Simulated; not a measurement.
# Magnetic order in a calculation of Sr₂CoCl₂O₂

Sr₂CoCl₂O₂ in the tetragonal space group I4/mmm. Collinear spins, PBEsol+U. Arrows show the moments; their direction in space is only a way to draw them. Other atoms are drawn small. Thin lines mark a cell that repeats in the calculation.

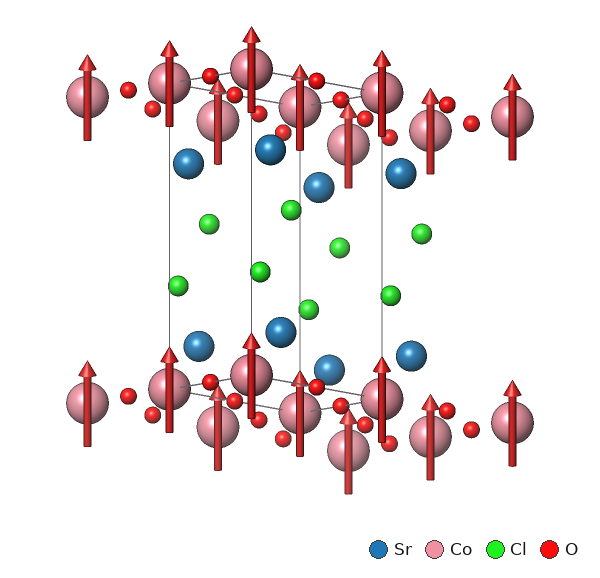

The Co atoms carry 2.46 μB each, as the program attributes them to the atoms. Weaker moments, up to 0.10 μB on O, have no arrow. The cell that ran holds one such atom, so the moments of all Co atoms are parallel by construction. Whether this order is the lowest in energy takes runs of other orders to tell.

The run (SCF, PBEsol+U, spin-polarised, Sr2CoCl2O2, 7 atoms, k-mesh 10×10×10, cutoff 420 eV) took 99 s on 4 threads of AMD EPYC 9R14 (Zen 4), shared host.
